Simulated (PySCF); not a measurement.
**CH3N (SMILES C=N): B3LYP/6-31G(d) (spherical functions)**

Aim: the energy change on altering one bond length of CH3N at B3LYP/6-31G* (spherical functions), from 2 runs. The job is set up through a Python script.

The calculation is run with PySCF 2.14.0.

2 further runs of the same task are left out: 2 set aside as unsound or not needed.

**Experimental background.**

NIST CCCBDB quotes, for the gas: dipole moment 2 D.

The runs below are set against these values where they give the same quantity.

## (1) The molecule

The species is CH3N (5 atoms), meant as a singlet with charge 0. As SMILES, `C=N`. The shape is that of a PBE0-D4/def2-TZVP optimisation.

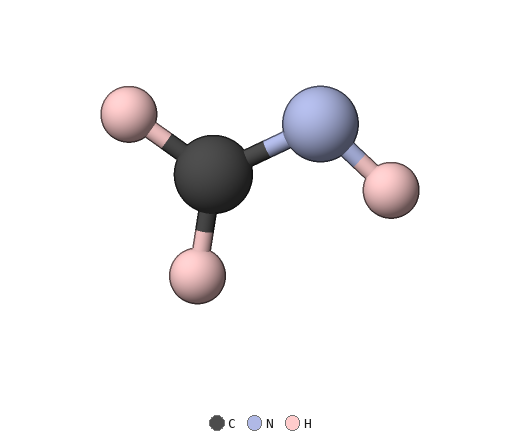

The structure, seen from a chosen angle (carbon dark grey, nitrogen light blue, hydrogen pink).

## (2) The energy at B3LYP/6-31G(d) (spherical functions)

Contents of calc.py:

```python
# C=N
from pyscf import gto, dft

system = gto.M(
    atom=[
    ('C', (-0.037200, -0.386500, 0.038000)),
    ('N', (0.623200, 0.654300, -0.225900)),
    ('H', (-1.090200, -0.400600, 0.342700)),
    ('H', (0.457500, -1.356900, -0.036200)),
    ('H', (0.046700, 1.489800, -0.118600)),
],
    charge=0,
    verbose=4,
    basis='6-31g*',
    max_memory=1860,
)

ks = dft.RKS(system, xc='b3lyp')
ks.conv_tol = 1e-10
ks.grids.level = 5
ks.kernel()
if not ks.converged:
    ks = ks.newton().run(ks.mo_coeff, ks.mo_occ)

energy = ks.e_tot
print('Final energy', energy)
```

Started as:

```console
$ OMP_NUM_THREADS=1 python calc.py
```

Output:

```text
PySCF version 2.14.0

[... 71 lines left out ...]
converged SCF energy = -94.6247160588381
Final energy -94.62471605883809
```

It took 3.3 s on 1 thread of Intel Xeon Platinum 8488C (Sapphire Rapids), shared host; peak memory 0.23 GiB.

## (3) The distorted shape

Contents of run.py:

```python
from pyscf import gto, dft

mol = gto.M(
    atom='''
C   -0.235299  -0.698706   0.117161
N    0.623200   0.654300  -0.225900
H   -1.288299  -0.712806   0.421861
H    0.259401  -1.669106   0.042961
H    0.046700   1.489800  -0.118600
''',
    basis='6-31g*',
    max_memory=1860,
    charge=0,
    verbose=3,
)

ks = dft.RKS(mol)
ks.xc = 'b3lyp'
ks.conv_tol = 1e-10
ks.grids.level = 5
ks.kernel()
if not ks.converged:
    ks = ks.newton().run(ks.mo_coeff, ks.mo_occ)

energy = ks.e_tot
print('E(%s) = %.9f' % ('B3LYP', energy))
```

Started as:

```console
$ OMP_NUM_THREADS=1 python run.py
```

Output:

```text
converged SCF energy = -94.5318896467385
E(B3LYP) = -94.531889647
```

It took 3.6 s on 1 thread of Intel Xeon Platinum 8488C (Sapphire Rapids), shared host; peak memory 0.23 GiB.

## (4) Results

Level: B3LYP/6-31G* (spherical functions).

| quantity | value |
| --- | --- |
| first shape: total energy | -94.62472 Eh |
| first shape: dipole moment | 1.94 D |
| first shape: HOMO energy | -7.22 eV |
| first shape: LUMO energy | -0.18 eV |
| first shape: HOMO–LUMO gap | 7.04 eV |
| distorted shape: total energy | -94.53189 Eh |
| distorted shape: dipole moment | 2.28 D |
| distorted shape: HOMO energy | -7.29 eV |
| distorted shape: LUMO energy | -2.25 eV |
| distorted shape: HOMO–LUMO gap | 5.04 eV |
| energy change with the C1–N2 bond stretched from 1.261 to 1.639 Å | 2.526 eV |

**Reading.** With the C1–N2 bond stretched from 1.261 to 1.639 Å the energy rises by 2.53 eV (58 kcal/mol). The first shape isn't relaxed at this level, so the change isn't measured from a minimum. The measured dipole moment is 2.00 D (NIST CCCBDB); the computed value is 0.06 D (2.9 %) too low. Mulliken charges (distorted shape) run from -0.48 on N2 to +0.31 on H5; they depend strongly on the basis.
